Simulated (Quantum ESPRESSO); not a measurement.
System: NaI, space group Fm-3m.

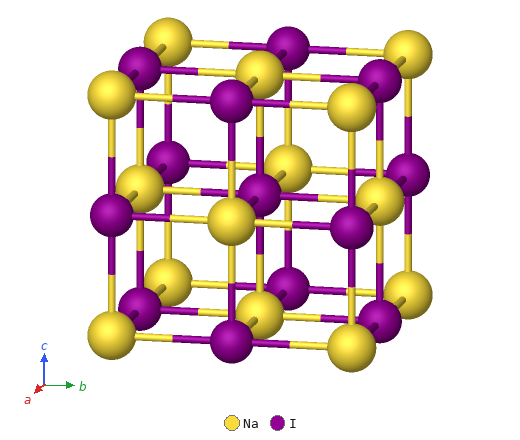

The structure (sodium yellow, iodine purple). Some periodic images of atoms are drawn too.

Symmetry: Fm-3m, No. 225, cubic system. The conventional cell has a = 6.534 Å, b = 6.534 Å, c = 6.534 Å, α = 90.00°, β = 90.00°, γ = 90.00°. Nearest to Na lie 6 I at 3.27 Å. Nearest to I lie 6 Na at 3.27 Å. Farther neighbours and most contacts between anions are not listed.

```
CELL_PARAMETERS angstrom
0.00000 3.26701 3.26701
3.26701 0.00000 3.26701
3.26701 3.26701 0.00000
ATOMIC_POSITIONS crystal
Na 0.00000 0.00000 0.00000
I 0.50000 0.50000 0.50000
```

Level of theory: DFT PBE, scalar-relativistic, plane waves, GBRV ultrasoft pseudopotentials, in Quantum ESPRESSO 7.5. Run with cutoff 45 Ry, 8×8×8 k-mesh, fixed occupations, response threshold 1.00e-18, field response on, q point (0, 0, 0).

Q: What does the calculation give for the Born charge (rows field, columns displacement), before the sum rule?

Neutrality makes the Born charges add up to zero. The most electronegative element, I, alone carries negative charge. Mean Born charge (rows field, columns displacement), before the sum rule: Na1 1.21, I2 -1.21 e.

Born charge (rows field, columns displacement), before the sum rule (e), principal values of the symmetric part by kind of site:

```
atom  atoms with these values    low  middle   high   mean
 Na1                        1   1.21    1.21   1.21   1.21
  I2                        1  -1.21   -1.21  -1.21  -1.21
```

In full for I2:

```
-1.21  0.00  0.00
 0.00 -1.21  0.00
 0.00  0.00 -1.21
```

Measured cost of this study's runs, whether or not they are used above (PBE, NaI, 2 atoms, cutoff 45 Ry), all on 8 MPI ranks of Arm Neoverse V2, shared host:

| program | run | k-mesh | wall time |
| --- | --- | --- | --- |
| Quantum ESPRESSO's pw.x | SCF | 6×6×6 | 2.2 s |
| Quantum ESPRESSO's pw.x | cell relaxation | 6×6×6 | 13 s |
| Quantum ESPRESSO's pw.x | SCF | 8×8×8 | 3.7 s |
| Quantum ESPRESSO's ph.x | phonons by linear response | 8×8×8 | 58 s |

Each time is that of one step. Some steps read the files of earlier runs, which need not all be listed here.

[Logs are printed without paths, hosts, clocks, repeated set-up lines and the standing remarks that a program may print on its own settings, such as how far it seeks lower states.]

[Hosts, paths, dates, database ids (printed as entryN), source tags and the programs' standing remarks are cut or masked in the printed files.]

[A step with changed settings may run another functional than the one named; its input shows which.]
